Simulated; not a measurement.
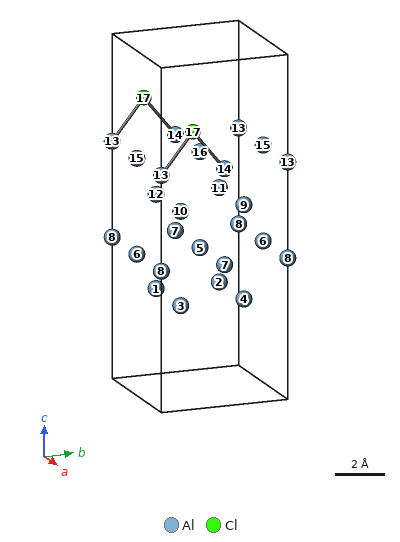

The structure as given in the input (ball-and-stick view of the cell of the calculation, with the vacuum cut short, seen slightly off an axis; bonded neighbours outside the cell are drawn too; atoms are numbered from 1 in the order of the input). An atom can appear more than once, as a periodic image.

# Al$_{16}$Cl: geometry relaxation (part 1 of 2)

- system: Al$_{16}$Cl (slab, 17 atoms in the cell)
- method: DFT PBE+D3(BJ), scalar-relativistic, plane waves, PAW, no spin polarisation

The structure derives from an entry of the Crystallography Open Database. The input holds or restrains some coordinates. Forces given for the steps count only the free coordinates. It belongs to a series of runs on one base structure; here: Cl put at a bridge Al-Al site. Figures and captions count atoms from 1; the log counts them from 0 in places.

### What the program printed
```
Engine: dft, x86_64-unknown-linux-gnu
Pseudopotentials: kind: paw
Pseudopotential: Al, paw, valence charge 3, recommended cutoff 420 eV (normal), Al.paw
Pseudopotential: Cl, paw, valence charge 7, recommended cutoff 420 eV (normal), Cl.paw
Functional definition: PBE
  parameter kappa = 0.804
  parameter beta = 0.06672455060314922
  exchange = pbe_x(kappa = kappa, mu = beta*pi^2/3)
  correlation = pbe_c(beta = beta)
Crystal: 17 atoms, lattice volume = 792.283 Å³
Basis set: ecut = 420 eV, 15487 PW (Γ), exchange–correlation on 80×80×360 points (8 copies of the dense FFT grid, shifted against one another)
Bands: 45, of which v1, the nominal top of the filled ones, is band 28 counted from 1 (27 counted from 0)
Symmetry: 4 space group operations
Space group: Pmm2 (ITA 25), of the structure as read, at distance tolerance 9.3e-5 Å
k-points: 9 of 25
Non-local potential: Al, projectors of the file, l = 0: 2, l = 1: 2, l = 2: 1
Non-local potential: Cl, projectors of the file, l = 0: 2, l = 1: 2, l = 2: 2
PAW form: soft (Blöchl's): semilocal exchange-correlation on the pseudo side does not see the compensation charge
PAW one-centre angular grid: Al, 110 points (default); XC on 64 Gauss nodes
PAW one-centre angular grid: Cl, 110 points (default); XC on 64 Gauss nodes
Initial density: superposition of atomic densities (neutral atoms: chi_scale 0, normalization atom), corrected by the library's trained network
Initial wavefunctions: pseudopotential atomic-orbital guess
Functional: x = pbe(κ = 0.804, μ = 0.2195149727645171), c = pbe(β = 0.06672455060314922)
SCF iter   1: F=—  HF=-9681.611901 eV  |F-HF|=—  |Δ(HF+E_count)|=         —  Δρ=1.46e-3  dr2=1.16e-1  ethr=1.77e-3  p=-0.033 e·Å  D=-7.50e-3 V/Å  ΔV_dip=0.19 eV  dr2_dipole=5.67e-2  V_vac-E_F(+/−)=4.35/4.16 eV  ⟨swp⟩=14.8  Hψ=2869  notcnv=0  defer=1
efield: sawtooth ramp at fractional position 0.9779 (placed from the atoms, in the widest stretch of the axis that holds none; the zero of the levels goes with the place), width 0.0400; the density the first Hamiltonian is built on has a dipole p = -0.033 e·Å; the dipole correction subtracts the counter field D = -7.50e-3 V/Å, which shifts the + side's vacuum level by +0.19 eV against the − side's; the planar-averaged density in the ramp window peaks in size at 5.4e-6 e/Å³
preconditioner: auto → LDOS  [metal: Δε(μ)=0.076 eV  Ē_g=6.538 eV  σ=0.100 eV  W_gap=0.37  n_scr=84 (ndim 8)  ℏωp=9.6 eV  f_vac=0.538  D(μ)=8.08/eV (n_scr^D=38)  β→1.0]
SCF iter   2: F=—  HF=-9681.603615 eV  |F-HF|=—  |Δ(HF+E_count)|=   8.29e-3  Δρ=5.47e-4  dr2=4.47e-3  ethr=2.10e-4  p=0.030 e·Å  D=6.93e-3 V/Å  ΔV_dip=-0.17 eV  dr2_dipole=2.79e-7  V_vac-E_F(+/−)=4.17/4.34 eV  ⟨swp⟩=1.9  Hψ=610  notcnv=0  defer=21
SCF iter   3: F=—  HF=-9681.604751 eV  |F-HF|=—  |Δ(HF+E_count)|=   1.14e-3  Δρ=1.83e-4  dr2=1.40e-3  ethr=8.13e-6  p=0.027 e·Å  D=6.15e-3 V/Å  ΔV_dip=-0.15 eV  dr2_dipole=3.63e-4  V_vac-E_F(+/−)=4.18/4.34 eV  ⟨swp⟩=2.1  Hψ=589  notcnv=0  defer=21
SCF iter   4: F=—  HF=-9681.604669 eV  |F-HF|=—  |Δ(HF+E_count)|=   8.25e-5  Δρ=6.88e-5  dr2=2.54e-4  ethr=2.54e-6  p=0.028 e·Å  D=6.37e-3 V/Å  ΔV_dip=-0.16 eV  dr2_dipole=1.01e-4  V_vac-E_F(+/−)=4.17/4.33 eV  ⟨swp⟩=2.6  Hψ=565  notcnv=0  defer=21
iter 5 did not close the SCF: its close was put off for the readings that it lacked (scf_convergence_deferred on its scf_iter line)
SCF iter   5: F=-9681.604662 eV  HF=-9681.604681 eV  |F-HF|=1.90e-5  |Δ(HF+E_count)|=   1.26e-5  Δρ=2.34e-5  dr2=2.01e-5  ethr=4.61e-7  p=0.029 e·Å  D=6.56e-3 V/Å  ΔV_dip=-0.16 eV  dr2_dipole=7.08e-6  V_vac-E_F(+/−)=4.17/4.33 eV  ⟨swp⟩=2.3  Hψ=526  notcnv=0  defer=21
SCF iter   6: F=-9681.604683 eV  HF=-9681.604684 eV  |F-HF|=1.17e-6  |Δ(HF+E_count)|=   2.51e-6  Δρ=7.82e-6  dr2=2.18e-6  ethr=3.65e-8  p=0.029 e·Å  D=6.65e-3 V/Å  ΔV_dip=-0.17 eV  dr2_dipole=5.29e-7  V_vac-E_F(+/−)=4.17/4.33 eV  ⟨swp⟩=27.9  Hψ=4649  notcnv=0
SCF 1 converged in 6 iterations: F = -9681.604683 eV  dr2 = 2.18e-6
  greatest PAW one-centre occupation: 0.914 electrons in one spin orbital (limit 2), on the Cl atom at site 16 (counted from 0), in its partial waves of l = 0
relax step   1: F+E_penalty+E_count = -9681.60468251 eV  Δ(F+E_penalty+E_count) = +0.000e0 eV  max|allowed force component| = 1.709e0 eV/Å  Δτ_max = 0.0000 Å  (6 SCF iters, dr2 threshold 2.25e-5 eV, accepted)
Initial density: handed on by an earlier stage of this run
Initial wavefunctions: those handed on with the density
iter 1 solved again at ethr=2.58e-4 eV; its pass at ethr=3.10e-3 eV (dr2=1.42e-1 eV) is discarded
SCF iter   1: F=—  HF=-9681.829758 eV  |F-HF|=—  |Δ(HF+E_count)|=         —  Δρ=2.29e-3  dr2=1.69e-1  ethr=2.58e-4  p=0.029 e·Å  D=6.65e-3 V/Å  ΔV_dip=-0.17 eV  dr2_dipole=4.21e-2  V_vac-E_F(+/−)=4.19/4.36 eV  ⟨swp⟩=1.0  Hψ=1587  notcnv=0  defer=73
efield: sawtooth ramp at fractional position 0.9779 (handed on by an earlier solve), width 0.0400; the density the first Hamiltonian is built on has a dipole p = 0.029 e·Å; the dipole correction subtracts the counter field D = 6.65e-3 V/Å, which shifts the + side's vacuum level by -0.17 eV against the − side's; the planar-averaged density in the ramp window peaks in size at 1.2e-7 e/Å³
eigensolver tolerance schedule calibrated: the retry pair's looser diagonalisation under-reported the residual by θ = 0.16 (0.15/decade); ethr = c·dr2/N_el runs at the constant in force after the calibration composes with the one it found (an armed cap, an earlier calibration), c = 4.4e-2
preconditioner: auto → LDOS  [metal: Δε(μ)=0.065 eV  Ē_g=6.534 eV  σ=0.100 eV  W_gap=0.34  n_scr=84 (ndim 8)  ℏωp=9.6 eV  f_vac=0.537  D(μ)=6.62/eV (n_scr^D=28)  β→1.0]
SCF iter   2: F=—  HF=-9681.812550 eV  |F-HF|=—  |Δ(HF+E_count)|=   1.72e-2  Δρ=1.65e-3  dr2=5.99e-2  ethr=1.35e-4  p=-0.022 e·Å  D=-5.09e-3 V/Å  ΔV_dip=0.13 eV  dr2_dipole=3.47e-5  V_vac-E_F(+/−)=4.45/4.32 eV  ⟨swp⟩=3.2  Hψ=797  notcnv=0  defer=73
SCF iter   3: F=—  HF=-9681.801230 eV  |F-HF|=—  |Δ(HF+E_count)|=   1.13e-2  Δρ=4.61e-4  dr2=3.85e-3  ethr=4.80e-5  p=-0.001 e·Å  D=-3.38e-4 V/Å  ΔV_dip=0.01 eV  dr2_dipole=5.09e-4  V_vac-E_F(+/−)=4.34/4.34 eV  ⟨swp⟩=2.1  Hψ=656  notcnv=0  defer=73
SCF iter   4: F=—  HF=-9681.800518 eV  |F-HF|=—  |Δ(HF+E_count)|=   7.12e-4  Δρ=1.17e-4  dr2=2.79e-4  ethr=3.08e-6  p=-0.006 e·Å  D=-1.46e-3 V/Å  ΔV_dip=0.04 eV  dr2_dipole=2.73e-5  V_vac-E_F(+/−)=4.37/4.34 eV  ⟨swp⟩=2.3  Hψ=608  notcnv=0  defer=73
SCF iter   5: F=-9681.800526 eV  HF=-9681.800525 eV  |F-HF|=4.45e-7  |Δ(HF+E_count)|=   7.30e-6  Δρ=4.49e-5  dr2=2.60e-5  ethr=8.01e-8  p=-0.006 e·Å  D=-1.31e-3 V/Å  ΔV_dip=0.03 eV  dr2_dipole=4.12e-6  V_vac-E_F(+/−)=4.37/4.34 eV  ⟨swp⟩=26.1  Hψ=4856  notcnv=0
SCF 2 converged in 5 iterations: F = -9681.800526 eV  dr2 = 2.60e-5
  greatest PAW one-centre occupation: 0.912 electrons in one spin orbital (limit 2), on the Cl atom at site 16 (counted from 0), in its partial waves of l = 0
relax step   2: F+E_penalty+E_count = -9681.80052561 eV  Δ(F+E_penalty+E_count) = -1.958e-1 eV  max|allowed force component| = 7.450e-1 eV/Å  Δτ_max = 0.1032 Å  (5 SCF iters, dr2 threshold 1.00e-4 eV, accepted)
SCF iter   1: F=—  HF=-9681.850151 eV  |F-HF|=—  |Δ(HF+E_count)|=         —  Δρ=1.23e-3  dr2=5.28e-2  ethr=4.74e-4  p=-0.006 e·Å  D=-1.31e-3 V/Å  ΔV_dip=0.03 eV  dr2_dipole=1.41e-2  V_vac-E_F(+/−)=4.38/4.34 eV  ⟨swp⟩=2.7  Hψ=890  notcnv=0  defer=73
efield: sawtooth ramp at fractional position 0.9779 (handed on by an earlier solve), width 0.0400; the density the first Hamiltonian is built on has a dipole p = -0.006 e·Å; the dipole correction subtracts the counter field D = -1.31e-3 V/Å, which shifts the + side's vacuum level by +0.03 eV against the − side's; the planar-averaged density in the ramp window peaks in size at 1.8e-7 e/Å³
preconditioner: auto → LDOS  [metal: Δε(μ)=0.068 eV  Ē_g=6.494 eV  σ=0.100 eV  W_gap=0.37  n_scr=84 (ndim 8)  ℏωp=9.6 eV  f_vac=0.535  D(μ)=7.86/eV (n_scr^D=30)  β→1.0]
SCF iter   2: F=—  HF=-9681.843435 eV  |F-HF|=—  |Δ(HF+E_count)|=   6.72e-3  Δρ=8.65e-4  dr2=1.24e-2  ethr=9.59e-5  p=-0.045 e·Å  D=-1.02e-2 V/Å  ΔV_dip=0.25 eV  dr2_dipole=1.63e-4  V_vac-E_F(+/−)=4.58/4.33 eV  ⟨swp⟩=2.0  Hψ=724  notcnv=0  defer=73
SCF iter   3: F=—  HF=-9681.841425 eV  |F-HF|=—  |Δ(HF+E_count)|=   2.01e-3  Δρ=3.25e-4  dr2=1.54e-3  ethr=2.26e-5  p=-0.031 e·Å  D=-7.08e-3 V/Å  ΔV_dip=0.18 eV  dr2_dipole=1.25e-4  V_vac-E_F(+/−)=4.51/4.33 eV  ⟨swp⟩=2.1  Hψ=582  notcnv=0  defer=73
SCF iter   4: F=—  HF=-9681.840996 eV  |F-HF|=—  |Δ(HF+E_count)|=   4.29e-4  Δρ=5.54e-5  dr2=5.77e-5  ethr=2.81e-6  p=-0.035 e·Å  D=-7.94e-3 V/Å  ΔV_dip=0.20 eV  dr2_dipole=4.11e-6  V_vac-E_F(+/−)=4.53/4.33 eV  ⟨swp⟩=3.0  Hψ=620  notcnv=0  defer=73
SCF iter   5: F=-9681.841008 eV  HF=-9681.841002 eV  |F-HF|=5.67e-6  |Δ(HF+E_count)|=   6.71e-6  Δρ=2.22e-5  dr2=3.78e-6  ethr=6.31e-8  p=-0.035 e·Å  D=-7.95e-3 V/Å  ΔV_dip=0.20 eV  dr2_dipole=1.84e-8  V_vac-E_F(+/−)=4.53/4.33 eV  ⟨swp⟩=27.1  Hψ=5088  notcnv=0
SCF 3 converged in 5 iterations: F = -9681.841008 eV  dr2 = 3.78e-6
relax step   3: F+E_penalty+E_count = -9681.84100797 eV  Δ(F+E_penalty+E_count) = -4.048e-2 eV  max|allowed force component| = 1.883e-1 eV/Å  Δτ_max = 0.0673 Å  (5 SCF iters, dr2 threshold 3.47e-5 eV, accepted)
SCF iter   1: F=—  HF=-9681.845848 eV  |F-HF|=—  |Δ(HF+E_count)|=         —  Δρ=7.23e-4  dr2=1.29e-2  ethr=4.27e-4  p=-0.035 e·Å  D=-7.95e-3 V/Å  ΔV_dip=0.20 eV  dr2_dipole=1.73e-3  V_vac-E_F(+/−)=4.54/4.34 eV  ⟨swp⟩=2.0  Hψ=820  notcnv=0  defer=78
efield: sawtooth ramp at fractional position 0.9779 (handed on by an earlier solve), width 0.0400; the density the first Hamiltonian is built on has a dipole p = -0.035 e·Å; the dipole correction subtracts the counter field D = -7.95e-3 V/Å, which shifts the + side's vacuum level by +0.20 eV against the − side's; the planar-averaged density in the ramp window peaks in size at 1.3e-7 e/Å³
preconditioner: auto → LDOS  [metal: Δε(μ)=0.044 eV  Ē_g=6.473 eV  σ=0.100 eV  W_gap=0.24  n_scr=84 (ndim 8)  ℏωp=9.6 eV  f_vac=0.535  D(μ)=8.29/eV (n_scr^D=38)  β→1.0]
SCF iter   2: F=—  HF=-9681.842673 eV  |F-HF|=—  |Δ(HF+E_count)|=   3.17e-3  Δρ=3.81e-4  dr2=1.74e-3  ethr=2.34e-5  p=-0.055 e·Å  D=-1.25e-2 V/Å  ΔV_dip=0.31 eV  dr2_dipole=9.87e-5  V_vac-E_F(+/−)=4.65/4.34 eV  ⟨swp⟩=2.1  Hψ=713  notcnv=0  defer=73
SCF iter   3: F=—  HF=-9681.843226 eV  |F-HF|=—  |Δ(HF+E_count)|=   5.53e-4  Δρ=1.81e-4  dr2=4.49e-4  ethr=3.16e-6  p=-0.051 e·Å  D=-1.16e-2 V/Å  ΔV_dip=0.29 eV  dr2_dipole=7.82e-7  V_vac-E_F(+/−)=4.63/4.34 eV  ⟨swp⟩=2.2  Hψ=609  notcnv=0  defer=73
SCF iter   4: F=—  HF=-9681.843152 eV  |F-HF|=—  |Δ(HF+E_count)|=   7.41e-5  Δρ=3.83e-5  dr2=3.66e-5  ethr=8.17e-7  p=-0.053 e·Å  D=-1.20e-2 V/Å  ΔV_dip=0.30 eV  dr2_dipole=5.29e-6  V_vac-E_F(+/−)=4.64/4.34 eV  ⟨swp⟩=2.6  Hψ=567  notcnv=0  defer=73
SCF iter   5: F=—  HF=-9681.843158 eV  |F-HF|=—  |Δ(HF+E_count)|=   5.89e-6  Δρ=1.64e-5  dr2=6.94e-6  ethr=6.65e-8  p=-0.052 e·Å  D=-1.20e-2 V/Å  ΔV_dip=0.30 eV  dr2_dipole=1.02e-6  V_vac-E_F(+/−)=4.64/4.34 eV  ⟨swp⟩=2.0  Hψ=573  notcnv=0  defer=73
SCF iter   6: F=-9681.843161 eV  HF=-9681.843161 eV  |F-HF|=1.66e-7  |Δ(HF+E_count)|=   2.87e-6  Δρ=4.02e-6  dr2=5.46e-7  ethr=4.11e-9  p=-0.053 e·Å  D=-1.20e-2 V/Å  ΔV_dip=0.30 eV  dr2_dipole=1.23e-7  V_vac-E_F(+/−)=4.64/4.34 eV  ⟨swp⟩=25.2  Hψ=4326  notcnv=0
SCF 4 converged in 6 iterations: F = -9681.843161 eV  dr2 = 5.46e-7
relax step   4: F+E_penalty+E_count = -9681.84316090 eV  Δ(F+E_penalty+E_count) = -2.153e-3 eV  max|allowed force component| = 8.547e-2 eV/Å  Δτ_max = 0.0357 Å  (6 SCF iters, dr2 threshold 2.26e-6 eV, accepted)
SCF iter   1: F=—  HF=-9681.845127 eV  |F-HF|=—  |Δ(HF+E_count)|=         —  Δρ=3.16e-4  dr2=2.26e-3  ethr=5.14e-5  p=-0.053 e·Å  D=-1.20e-2 V/Å  ΔV_dip=0.30 eV  dr2_dipole=7.50e-5  V_vac-E_F(+/−)=4.64/4.34 eV  ⟨swp⟩=2.0  Hψ=849  notcnv=0  defer=73
efield: sawtooth ramp at fractional position 0.9779 (handed on by an earlier solve), width 0.0400; the density the first Hamiltonian is built on has a dipole p = -0.053 e·Å; the dipole correction subtracts the counter field D = -1.20e-2 V/Å, which shifts the + side's vacuum level by +0.30 eV against the − side's; the planar-averaged density in the ramp window peaks in size at 1.3e-7 e/Å³
preconditioner: auto → LDOS  [metal: Δε(μ)=0.056 eV  Ē_g=6.467 eV  σ=0.100 eV  W_gap=0.31  n_scr=84 (ndim 8)  ℏωp=9.6 eV  f_vac=0.535  D(μ)=7.94/eV (n_scr^D=30)  β→1.0]
SCF iter   2: F=—  HF=-9681.844470 eV  |F-HF|=—  |Δ(HF+E_count)|=   6.57e-4  Δρ=1.57e-4  dr2=3.84e-4  ethr=4.11e-6  p=-0.046 e·Å  D=-1.05e-2 V/Å  ΔV_dip=0.26 eV  dr2_dipole=5.52e-5  V_vac-E_F(+/−)=4.60/4.34 eV  ⟨swp⟩=2.1  Hψ=690  notcnv=0  defer=73
SCF iter   3: F=—  HF=-9681.844516 eV  |F-HF|=—  |Δ(HF+E_count)|=   4.65e-5  Δρ=5.68e-5  dr2=7.06e-5  ethr=6.98e-7  p=-0.047 e·Å  D=-1.08e-2 V/Å  ΔV_dip=0.27 eV  dr2_dipole=5.53e-6  V_vac-E_F(+/−)=4.61/4.34 eV  ⟨swp⟩=2.0  Hψ=582  notcnv=0  defer=73
SCF iter   4: F=—  HF=-9681.845126 eV  |F-HF|=—  |Δ(HF+E_count)|=   6.09e-4  Δρ=2.50e-5  dr2=1.19e-5  ethr=1.28e-7  p=-0.047 e·Å  D=-1.06e-2 V/Å  ΔV_dip=0.27 eV  dr2_dipole=2.21e-6  V_vac-E_F(+/−)=4.60/4.34 eV  ⟨swp⟩=2.2  Hψ=597  notcnv=0  defer=73
SCF iter   5: F=—  HF=-9681.845125 eV  |F-HF|=—  |Δ(HF+E_count)|=   1.21e-6  Δρ=6.60e-6  dr2=1.64e-6  ethr=2.17e-8  p=-0.047 e·Å  D=-1.07e-2 V/Å  ΔV_dip=0.27 eV  dr2_dipole=2.28e-7  V_vac-E_F(+/−)=4.60/4.34 eV  ⟨swp⟩=2.3  Hψ=582  notcnv=0  defer=73
SCF iter   6: F=—  HF=-9681.845125 eV  |F-HF|=—  |Δ(HF+E_count)|=   5.70e-7  Δρ=1.37e-6  dr2=1.01e-7  ethr=2.98e-9  p=-0.047 e·Å  D=-1.07e-2 V/Å  ΔV_dip=0.27 eV  dr2_dipole=2.57e-8  V_vac-E_F(+/−)=4.60/4.34 eV  ⟨swp⟩=2.1  Hψ=557  notcnv=0  defer=73
SCF iter   7: F=-9681.845125 eV  HF=-9681.845125 eV  |F-HF|=1.40e-8  |Δ(HF+E_count)|=   4.03e-8  Δρ=4.76e-7  dr2=6.90e-9  ethr=1.82e-10  p=-0.047 e·Å  D=-1.07e-2 V/Å  ΔV_dip=0.27 eV  dr2_dipole=9.00e-10  V_vac-E_F(+/−)=4.60/4.34 eV  ⟨swp⟩=20.9  Hψ=3518  notcnv=0
SCF 5 converged in 7 iterations: F = -9681.845125 eV  dr2 = 6.90e-9
relax step   5: F+E_penalty+E_count = -9681.84512520 eV  Δ(F+E_penalty+E_count) = -1.964e-3 eV  max|allowed force component| = 6.762e-3 eV/Å  Δτ_max = 0.0165 Å  (7 SCF iters, accepted)
```

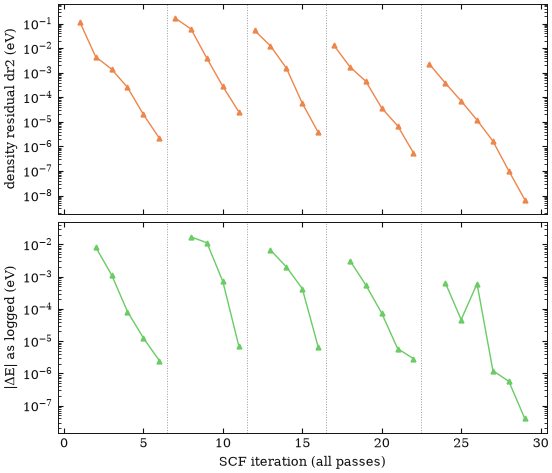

Convergence of the self-consistent field: density residual dr2 and size of the energy change against the SCF iteration. The dotted lines part the SCF passes of the relaxation: geometry steps, rejected trials and re-solves on a re-selected basis. The 5 passes take 5 to 7 iterations each, 29 in all.

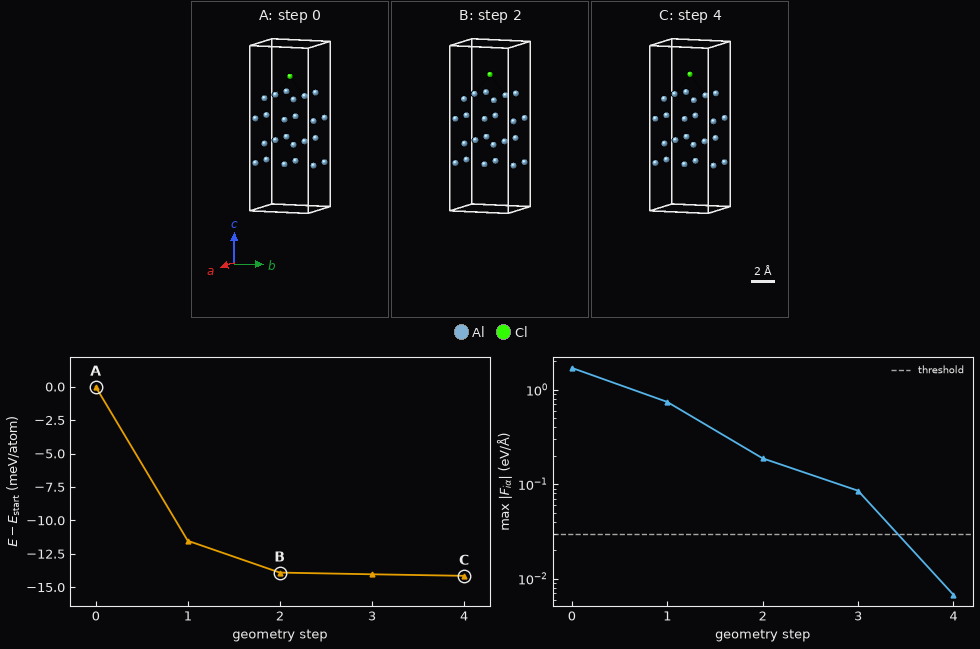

Frames of the restrained relaxation (ball-and-stick view of the cell of the calculation, with the vacuum cut short (origin shifted), seen slightly off an axis) above the curves, on which the letters mark them (the first geometry is step 0 here and step 1 in the log).

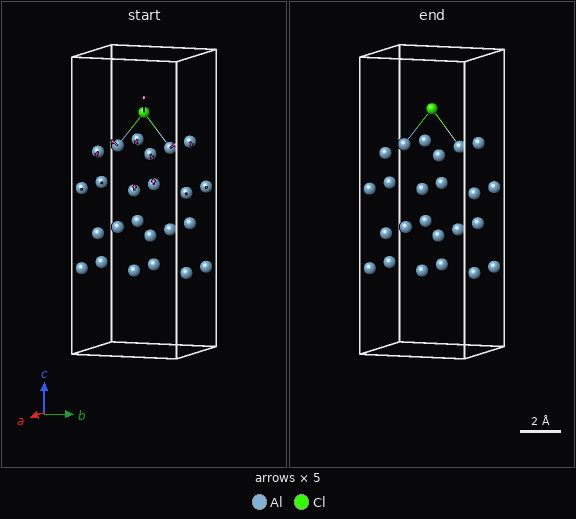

Before (left) and after (right) the restrained relaxation, at one scale (ball-and-stick view of the cell of the calculation, with the vacuum cut short (origin shifted), seen slightly off an axis). The pink arrows give the displacements, magnified 5 times. The atom that moves furthest is Cl17 (0.19 Å). Largest moves by element: Cl 0.19 Å, Al 0.10 Å. The cell stays as it was. Distances before and after: Al13–Cl17 2.238 → 2.391 Å. The energy falls by 14.1 meV per atom in 4 geometry steps. The largest force component goes from 1.7 to 0.0068 eV/Å. (Atoms are counted from 1 in the order of the input.)

Run time: the PBE+D3(BJ) relaxation behind this (17 atoms in its input) took 97 s on 2 threads of Intel Xeon Platinum 8259CL (Skylake/Cascade Lake), with a peak memory of 1 GiB. The command was `dft run input.yaml --threads 2 --pin off --max-ram 5120MiB --backend cpu --events-out ev --progress --plain --runs-dir out`. The host was shared, and the program was a development build.
